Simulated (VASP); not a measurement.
**KNi2S2: cell size against the level of theory**

How close do the usual functionals, with and without dispersion, come to the cell of KNi2S2? The levels: LDA, PBEsol, r2SCAN, r2SCAN + rVV10, BLYP + D3(BJ), PBEsol + D3(BJ) and optB86b-vdW. The start is a cell from a database of measured crystal structures.

Method: LDA, DFT+U (Ni d 4 eV), spin-polarised from a ferromagnetic start; plane waves and PAW (K_sv, Ni, S), in the first sound run; inputs show where later runs differ, in VASP 6.6.1.

## 1. The starting structure

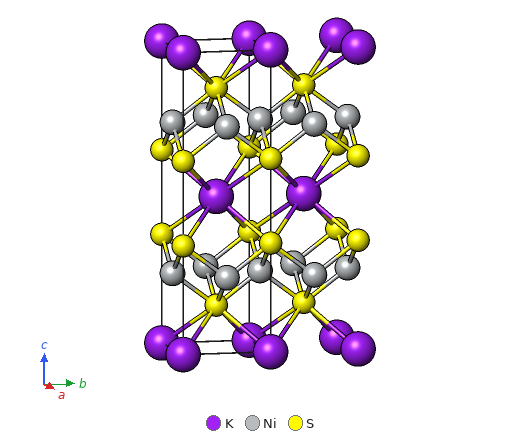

Start, viewed slightly off an axis; potassium purple, nickel light grey, sulfur yellow. 1×2×1 cells are drawn. This picture shows the conventional cell, with its axes. Some periodic images of atoms are drawn too.

## 2. Magnetic order: ferromagnetic

The properties of a magnet depend on its order, so a few collinear patterns are compared first on the cell as listed, beginning with all moments parallel. LDA, the lowest rung, knows the local density alone. A Hubbard U penalises fractional filling of the localised shell, which semilocal functionals favour.

Contents of INCAR:

```
SYSTEM = KNi2S2
PREC = Accurate
ENCUT = 400
EDIFF = 1E-06
NELM = 100
ISMEAR = -1
SIGMA = 0.05
LREAL = .FALSE.
ALGO = Normal
GGA = CA
NBANDS = 31
ISPIN = 2
MAGMOM = 0 1 1 0 0
LDAU = .TRUE.
LDAUTYPE = 2
LDAUL = -1 2 -1
LDAUU = 0 4 0
LDAUJ = 0 0 0
LDAUPRINT = 1
LASPH = .TRUE.
LMAXMIX = 4
LORBIT = 11
LWAVE = .FALSE.
LCHARG = .FALSE.
KPAR = 8
ISIF = 2
```

Contents of POSCAR:

```
KNi2S2
1.0
   -1.8955000000      1.8955000000      6.4145000000
    1.8955000000     -1.8955000000      6.4145000000
    1.8955000000      1.8955000000     -6.4145000000
K Ni S
1 2 2
Direct
    0.0000000000      0.0000000000      0.0000000000
    0.7500000000      0.2500000000      0.5000000000
    0.2500000000      0.7500000000      0.5000000000
    0.3600000000      0.3600000000      0.0000000000
    0.6400000000      0.6400000000      0.0000000000
```

Contents of KPOINTS:

```
Automatic mesh
0
Gamma
8 8 8
0 0 0
```

The projector-augmented-wave data sets are K_sv, Ni and S (PBE family, release 64).

Command:

```bash
$ mpirun -np 8 vasp_std
```

Output:

```text
[banner, memory and clock lines left out]
running    8 mpi-ranks, on    1 nodes
 distrk:  each k-point on    1 cores,    8 groups
 distr:  one band on    1 cores,    1 groups

 POSCAR found type information on POSCAR K NiS
 POSCAR found :  3 types and       5 ions
|                                                                             |
|           W    W    AA    RRRRR   N    N  II  N    N   GGGG   !!!           |
|           W    W   A  A   R    R  NN   N  II  NN   N  G    G  !!!           |
|           W    W  A    A  R    R  N N  N  II  N N  N  G       !!!           |
|           W WW W  AAAAAA  RRRRR   N  N N  II  N  N N  G  GGG   !            |
|           WW  WW  A    A  R   R   N   NN  II  N   NN  G    G                |
|           W    W  A    A  R    R  N    N  II  N    N   GGGG   !!!           |
|                                                                             |
|     For optimal performance we recommend to set                             |
|       NCORE = 2 up to number-of-cores-per-socket                            |
|     NCORE specifies how many cores store one orbital (NPAR=cpu/NCORE).      |
|     This setting can greatly improve the performance of VASP for DFT.       |
|     The default, NCORE=1 might be grossly inefficient on modern             |
|     multi-core architectures or massively parallel machines. Do your        |
|     Unfortunately you need to use the default for GW and RPA                |
|     calculations (for HF NCORE is supported but not extensively tested      |
|     yet).                                                                   |
|                                                                             |

|                                                                             |
|               ----> ADVICE to this user running VASP <----                  |
|                                                                             |
|     You enforced a specific xc type in the INCAR file but a different       |
|     [... a line on the potential file left out ...]
|     I HOPE YOU KNOW WHAT YOU ARE DOING!                                     |
|                                                                             |

 LDA part: xc-table for (Slater(with rela. corr.)+CA(PZ))
 , standard interpolation
 POSCAR, INCAR and KPOINTS ok, starting setup
 FFT: planning ... GRIDC
 FFT: planning ... GRID_SOFT
 FFT: planning ... GRID
 WAVECAR not read
 entering main loop
       N       E                     dE             d eps       ncg     rms          rms(c)
DAV:   1     0.279618469084E+03    0.27962E+03   -0.15440E+04  7316   0.115E+03
DAV:   2     0.289027262452E+01   -0.27673E+03   -0.26338E+03  7631   0.298E+02
DAV:   3    -0.226708676388E+02   -0.25561E+02   -0.24928E+02  8945   0.102E+02
DAV:   4    -0.235491405893E+02   -0.87827E+00   -0.87465E+00 11416   0.178E+01
DAV:   5    -0.235742787993E+02   -0.25138E-01   -0.25130E-01 10502   0.238E+00    0.163E+01
DAV:   6    -0.242492330533E+02   -0.67495E+00   -0.21839E+01  8596   0.731E+01    0.209E+01
DAV:   7    -0.218756660036E+02    0.23736E+01   -0.87538E+00  9342   0.508E+01    0.572E+00
DAV:   8    -0.220310682201E+02   -0.15540E+00   -0.11564E+00 10676   0.782E+00    0.352E+00
DAV:   9    -0.220112595828E+02    0.19809E-01   -0.15276E-01 11047   0.583E+00    0.126E+00
DAV:  10    -0.220260513208E+02   -0.14792E-01   -0.56772E-02 11171   0.208E+00    0.768E-01
DAV:  11    -0.220379844949E+02   -0.11933E-01   -0.34832E-02  9995   0.164E+00    0.382E-01
DAV:  12    -0.220426410559E+02   -0.46566E-02   -0.11395E-02 10540   0.710E-01    0.203E-01
DAV:  13    -0.220439536094E+02   -0.13126E-02   -0.28864E-03 10394   0.320E-01    0.109E-01
DAV:  14    -0.220444398455E+02   -0.48624E-03   -0.17712E-03 10602   0.271E-01    0.524E-02
DAV:  15    -0.220445103884E+02   -0.70543E-04   -0.37105E-04 10926   0.119E-01    0.202E-02
DAV:  16    -0.220445154327E+02   -0.50443E-05   -0.26596E-05  9409   0.303E-02    0.130E-02
DAV:  17    -0.220445156886E+02   -0.25589E-06   -0.10984E-06  6165   0.101E-02
   1 F= -.22044516E+02 E0= -.22033335E+02  d E =-.223622E-01  mag=     2.4833
```

Elapsed: 75 s, on 8 MPI ranks of Intel Xeon Platinum 8488C (Sapphire Rapids), shared host; peak memory 3.2 GiB.

Lines that name or quote the potential files are left out of all logs, and their timing lines are given in words.

Parts of OUTCAR (step 2):

```text
ion  position               nearest neighbor table
   1  0.000  0.000  0.000-   5 3.23   5 3.23   5 3.23   4 3.23   5 3.23   4 3.23   4 3.23   4 3.23

  LATTYP: Found a body centered tetragonal cell.
 ALAT       =     3.7910000000
 C/A-ratio  =     3.3840675284

 Subroutine GETGRP returns: Found 16 space group operations
 (whereof 16 operations were pure point group operations)

The static configuration has the point symmetry D_4h.

 Found     59 irreducible k-points:

   k-points           NKPTS =     59   k-points in BZ     NKDIM =     59   number of bands    NBANDS=     31

   dimension x,y,z NGX =    48 NGY =   48 NGZ =   48
   dimension x,y,z NGXF=    96 NGYF=   96 NGZF=   96

   ENCUT  =  400.0 eV  29.40 Ry    5.42 a.u.  11.34 11.34 11.34*2*pi/ulx,y,z

   NELECT =      41.0000    total number of electrons

 k-points in reciprocal lattice and weights: Automatic mesh
   0.00000000  0.00000000  0.00000000       0.002
   0.12500000  0.00000000  0.00000000       0.016
   0.25000000  0.00000000  0.00000000       0.016
   0.37500000 -0.00000000  0.00000000       0.016
   0.50000000  0.00000000  0.00000000       0.008
   0.12500000  0.12500000  0.00000000       0.016
   0.25000000  0.12500000  0.00000000       0.031
   0.37500000  0.12500000  0.00000000       0.031
   0.50000000  0.12500000  0.00000000       0.031
[...]
-0.37500000 -0.37500000  0.37500000       0.004
   0.50000000  0.50000000  0.50000000       0.002

atom =   2  type =  2  l = 2

 onsite density matrix

spin component  1

  0.9579 -0.0000  0.0000 -0.0000  0.0000
 -0.0000  0.9380 -0.0000  0.0000  0.0000
  0.0000 -0.0000  0.9508  0.0000 -0.0000
 -0.0000  0.0000  0.0000  0.9380 -0.0000
  0.0000  0.0000 -0.0000 -0.0000  0.9585

spin component  2

  0.4249  0.0000  0.0000  0.0000 -0.0000
  0.0000  0.8090  0.0000 -0.0000 -0.0000
  0.0000  0.0000  0.8414 -0.0000  0.0000
  0.0000 -0.0000 -0.0000  0.8090  0.0000
 -0.0000 -0.0000  0.0000  0.0000  0.8942

 occupancies and eigenvectors

  o =  0.4249  v =  0.0000  0.0000  0.0000  0.0000  0.0000  1.0000  0.0000  0.0000  0.0000  0.0000      0.0000  0.0000  0.0000  0.0000  0.0000  0.0000  0.0000  0.0000  0.0000  0.0000
  o =  0.8090  v =  0.0000  0.0000  0.0000  0.0000  0.0000  0.0000  0.9816  0.0000 -0.1907 -0.0000      0.0000  0.0000  0.0000  0.0000  0.0000  0.0000  0.0000  0.0000  0.0000  0.0000
  o =  0.8090  v =  0.0000  0.0000  0.0000  0.0000  0.0000  0.0000 -0.1907  0.0000 -0.9816  0.0000      0.0000  0.0000  0.0000  0.0000  0.0000  0.0000  0.0000  0.0000  0.0000  0.0000
  o =  0.8414  v =  0.0000  0.0000  0.0000  0.0000  0.0000  0.0000  0.0000 -1.0000 -0.0000 -0.0000      0.0000  0.0000  0.0000  0.0000  0.0000  0.0000  0.0000  0.0000  0.0000  0.0000
  o =  0.8942  v =  0.0000  0.0000  0.0000  0.0000  0.0000  0.0000 -0.0000  0.0000 -0.0000 -1.0000      0.0000  0.0000  0.0000  0.0000  0.0000  0.0000  0.0000  0.0000  0.0000  0.0000
  o =  0.9380  v =  0.0000 -0.2382  0.0000  0.9712  0.0000  0.0000  0.0000  0.0000  0.0000  0.0000      0.0000  0.0000  0.0000  0.0000  0.0000  0.0000  0.0000  0.0000  0.0000  0.0000
  o =  0.9380  v =  0.0000 -0.9712 -0.0000 -0.2382 -0.0000  0.0000  0.0000  0.0000  0.0000  0.0000      0.0000  0.0000  0.0000  0.0000  0.0000  0.0000  0.0000  0.0000  0.0000  0.0000
  o =  0.9508  v =  0.0000 -0.0000  1.0000 -0.0000  0.0000  0.0000  0.0000  0.0000  0.0000  0.0000      0.0000  0.0000  0.0000  0.0000  0.0000  0.0000  0.0000  0.0000  0.0000  0.0000
  o =  0.9579  v =  1.0000  0.0000  0.0000  0.0000  0.0000  0.0000  0.0000  0.0000  0.0000  0.0000      0.0000  0.0000  0.0000  0.0000  0.0000  0.0000  0.0000  0.0000  0.0000  0.0000
  o =  0.9585  v =  0.0000  0.0000  0.0000  0.0000 -1.0000  0.0000  0.0000  0.0000  0.0000  0.0000      0.0000  0.0000  0.0000  0.0000  0.0000  0.0000  0.0000  0.0000  0.0000  0.0000

atom =   3  type =  2  l = 2

 onsite density matrix

spin component  1

  0.9579 -0.0000  0.0000 -0.0000  0.0000
 -0.0000  0.9380  0.0000  0.0000  0.0000
  0.0000  0.0000  0.9508  0.0000  0.0000
 -0.0000  0.0000  0.0000  0.9380 -0.0000
  0.0000  0.0000  0.0000 -0.0000  0.9585

spin component  2

  0.4249  0.0000  0.0000  0.0000 -0.0000
  0.0000  0.8090 -0.0000 -0.0000 -0.0000
  0.0000 -0.0000  0.8414 -0.0000 -0.0000
  0.0000 -0.0000 -0.0000  0.8090  0.0000
 -0.0000 -0.0000 -0.0000  0.0000  0.8942

 occupancies and eigenvectors

  o =  0.4249  v =  0.0000  0.0000  0.0000  0.0000  0.0000  1.0000  0.0000  0.0000  0.0000  0.0000      0.0000  0.0000  0.0000  0.0000  0.0000  0.0000  0.0000  0.0000  0.0000  0.0000
  o =  0.8090  v =  0.0000  0.0000  0.0000  0.0000  0.0000  0.0000  0.3345  0.0000 -0.9424 -0.0000      0.0000  0.0000  0.0000  0.0000  0.0000  0.0000  0.0000  0.0000  0.0000  0.0000
  o =  0.8090  v =  0.0000  0.0000  0.0000  0.0000  0.0000  0.0000 -0.9424 -0.0000 -0.3345  0.0000      0.0000  0.0000  0.0000  0.0000  0.0000  0.0000  0.0000  0.0000  0.0000  0.0000
  o =  0.8414  v =  0.0000  0.0000  0.0000  0.0000  0.0000  0.0000 -0.0000  1.0000 -0.0000 -0.0000      0.0000  0.0000  0.0000  0.0000  0.0000  0.0000  0.0000  0.0000  0.0000  0.0000
  o =  0.8942  v =  0.0000  0.0000  0.0000  0.0000  0.0000  0.0000 -0.0000 -0.0000 -0.0000 -1.0000      0.0000  0.0000  0.0000  0.0000  0.0000  0.0000  0.0000  0.0000  0.0000  0.0000
  o =  0.9380  v =  0.0000 -0.1061 -0.0000 -0.9944  0.0000  0.0000  0.0000  0.0000  0.0000  0.0000      0.0000  0.0000  0.0000  0.0000  0.0000  0.0000  0.0000  0.0000  0.0000  0.0000
  o =  0.9380  v =  0.0000 -0.9944  0.0000  0.1061 -0.0000  0.0000  0.0000  0.0000  0.0000  0.0000      0.0000  0.0000  0.0000  0.0000  0.0000  0.0000  0.0000  0.0000  0.0000  0.0000
  o =  0.9508  v =  0.0000  0.0000  1.0000 -0.0000 -0.0000  0.0000  0.0000  0.0000  0.0000  0.0000      0.0000  0.0000  0.0000  0.0000  0.0000  0.0000  0.0000  0.0000  0.0000  0.0000
  o =  0.9579  v =  1.0000  0.0000  0.0000  0.0000  0.0000  0.0000  0.0000  0.0000  0.0000  0.0000      0.0000  0.0000  0.0000  0.0000  0.0000  0.0000  0.0000  0.0000  0.0000  0.0000
  o =  0.9585  v =  0.0000  0.0000 -0.0000 -0.0000 -1.0000  0.0000  0.0000  0.0000  0.0000  0.0000      0.0000  0.0000  0.0000  0.0000  0.0000  0.0000  0.0000  0.0000  0.0000  0.0000

 average (electrostatic) potential at core
       1 -32.5273       2 -85.6153       3 -85.6153       4 -87.2786       5 -87.2786

 E-fermi :   4.1155

 spin component 1
 k-point     1 :       0.0000    0.0000    0.0000
  band No.  band energies     occupation
    ...
     15       1.6351      1.00000
     16       1.7129      1.00000
     17       1.7171      1.00000
     18       2.5673      1.00000
     19       2.5673      1.00000
     20       4.1415      0.37290
     21       4.3281      0.01402
     22       4.3281      0.01402
     23       6.2482      0.00000
     24       7.8961      0.00000
    ...

 k-point     2 :       0.1250    0.0000    0.0000
  band No.  band energies     occupation
    ...
     17       1.6618      1.00000
     18       2.2698      1.00000
     19       2.7282      1.00000
     20       3.8607      0.99392
     21       4.0912      0.61899
     22       4.2836      0.03350
     23       6.7654      0.00000
     24       8.2811      0.00000
     25       8.5064      0.00000
     26       9.5278      0.00000
    ...

 k-point     3 :       0.2500    0.0000    0.0000
  band No.  band energies     occupation
    ...
     17       1.5995      1.00000
     18       1.8466      1.00000
     19       3.0793      1.00000
     20       3.3334      1.00000
     21       3.9047      0.98545
     22       4.1683      0.25786
     23       7.5399      0.00000
     24       8.6025      0.00000
     25       8.8695      0.00000
     26       9.7499      0.00000
    ...

 k-point     4 :       0.3750   -0.0000    0.0000
  band No.  band energies     occupation
    ...
     18       1.5933      1.00000
     19       3.1950      1.00000
     20       3.4528      1.00000
     21       3.6658      0.99988
     22       4.0161      0.87941
     23       7.8706      0.00000
     24       8.3776      0.00000
     25       8.8524      0.00000
     26      10.4949      0.00000
     27      10.5457      0.00000
    ...

 k-point     5 :       0.5000    0.0000    0.0000
  band No.  band energies     occupation
    ...
     18       1.4865      1.00000
     19       3.2747      1.00000
     20       3.4927      1.00000
     21       3.6754      0.99985
     22       3.8873      0.98968
     23       7.6229      0.00000
     24       8.5003      0.00000
     25       9.0132      0.00000
     26      10.2477      0.00000
     27      10.2790      0.00000
    ...

 k-point     6 :       0.1250    0.1250    0.0000
  band No.  band energies     occupation
    ...
     18       2.2270      1.00000
     19       2.5744      1.00000
     20       3.7586      0.99921
     21       3.9020      0.98621
     22       4.0692      0.71597
     23       7.2881      0.00000
     24       8.6096      0.00000
     25       8.8033      0.00000
     26       9.7629      0.00000
     27       9.9335      0.00000
    ...

  Total       -6.2466468     -6.2466468     -6.2620311      0.0000000      0.0000000      0.0000000
  in kB     -108.5643289   -108.5643289   -108.8317028      0.0000000      0.0000000      0.0000000
  external PRESSURE =    -108.6534535 kB  Pullay stress =       0.0000000 kB

  energy-cutoff  :      400.00
  volume of cell :       92.19
      direct lattice vectors                 reciprocal lattice vectors
    -1.895500000  1.895500000  6.414500000     0.000000000  0.263782643  0.077948398
     1.895500000 -1.895500000  6.414500000     0.263782643  0.000000000  0.077948398
     1.895500000  1.895500000 -6.414500000     0.263782643  0.263782643  0.000000000

 POSITION                                       TOTAL-FORCE (eV/Angst)
 -----------------------------------------------------------------------------------
      0.00000      0.00000      0.00000        -0.000000     -0.000000     -0.000000
      0.00000      1.89550      3.20725        -0.000000     -0.000000     -0.000000
      1.89550      0.00000      3.20725        -0.000000     -0.000000     -0.000000
      0.00000      0.00000      4.61844         0.000000      0.000000     -1.938131
      0.00000      0.00000      8.21056        -0.000000     -0.000000      1.938131
 -----------------------------------------------------------------------------------
    total drift:                                0.000000     -0.000000      0.000000

  FREE ENERGIE OF THE ION-ELECTRON SYSTEM (eV)
  ---------------------------------------------------
  free  energy   TOTEN  =       -22.0445156886 eV

  energy  without entropy=      -22.0221534476  energy(sigma->0) =      -22.03333457

 total charge
# of ion       s       p       d       tot
------------------------------------------
    1        1.956   5.513   0.040   7.509
    2        0.376   0.425   8.492   9.293
    3        0.376   0.425   8.492   9.293
    4        1.320   2.294   0.000   3.614
    5        1.320   2.294   0.000   3.614
--------------------------------------------------
tot          5.348  10.951  17.025  33.325

 magnetization (x)
# of ion       s       p       d       tot
------------------------------------------
    1        0.001   0.003   0.003   0.007
    2       -0.001   0.002   0.966   0.968
    3       -0.001   0.002   0.966   0.968
    4        0.007   0.185   0.000   0.191
    5        0.007   0.185   0.000   0.191
--------------------------------------------------
tot          0.014   0.377   1.934   2.325

[... 6 further parts left out ...]
```

The PAW data sets were made with PBE, though LDA sets exist; this is a small mismatch. At this level the cell is under a tension of 10.9 GPa, so at these settings it is away from equilibrium.

This step gave:

```yaml
scf_cycles: 17
electrons: 41
bands: 31
irreducible_k_points: 59
symmetry_operations: 16
free_energy_toten: -22.04 eV
energy_at_zero_smearing: -22.03 eV
fermi_energy: 4.115 eV
pressure: -10.87 GPa
moment_of_the_cell_from_the_last_line_of_the_log: 2.483 μB
metallic: yes
```

Spin moment in the PAW sphere by atom:

| atom | spin moment in the PAW sphere (μB) |
| --- | --- |
| K1 | 0.007 |
| Ni2 | 0.968 |
| Ni3 | 0.968 |
| S4 | 0.191 |
| S5 | 0.191 |

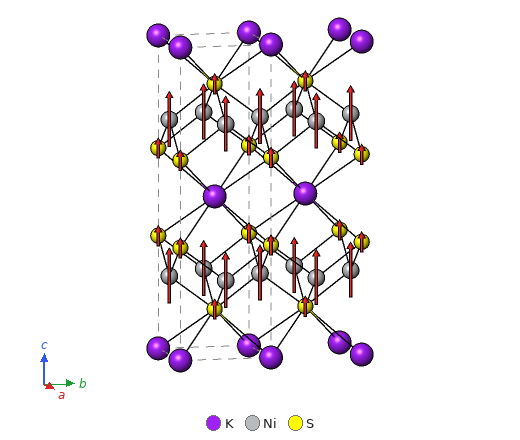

Spin moment in the PAW sphere as arrows, the longest 0.968 μB. Up and down stand for the sign. Arrows give size and sign along the axis of quantisation, drawn up and down the page. Each arrow also spans its atom, so small moments look longer than they are. 1×2×1 conventional cells are drawn. Some periodic images of atoms are drawn too.

Force by atom:

| atom | x (eV/Å) | y (eV/Å) | z (eV/Å) | size |
| --- | --- | --- | --- | --- |
| K1 | 0.00 | 0.00 | 0.00 | 0.00 |
| Ni2 | 0.00 | 0.00 | 0.00 | 0.00 |
| Ni3 | 0.00 | 0.00 | 0.00 | 0.00 |
| S4 | 0.00 | 0.00 | -1.94 | 1.94 |
| S5 | 0.00 | 0.00 | 1.94 | 1.94 |

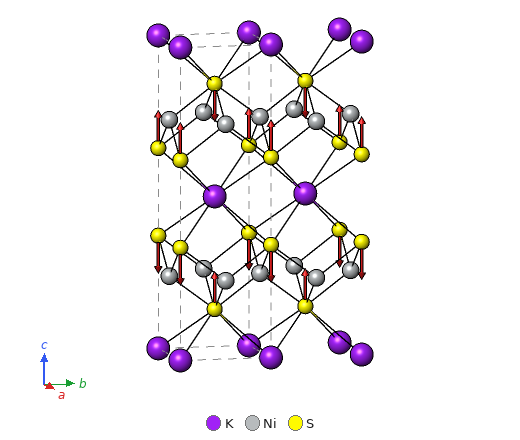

Force as arrows, the longest 1.94 eV/Å. 1×2×1 conventional cells are drawn. Some periodic images of atoms are drawn too.

The run ends ferromagnetic with a largest moment of 0.97 μB, and the mesh shows no gap.

[end of part 1 of 7]

[Lines on the potential files, build, host, timing and source positions are cut from VASP's logs without a mark.]

[Logs are printed without paths, hosts, clocks, repeated set-up lines and the standing remarks that a program may print on its own settings, such as how far it seeks lower states.]

[Hosts, paths, dates, database ids (printed as entryN), source tags and the programs' standing remarks are cut or masked in the printed files.]

[A measured line is paired with the nearest computed mode of its activity, which favours agreement.]

[In band tables of VASP the shares of atoms and orbitals are scaled to a sum of 1 inside the atoms' spheres.]
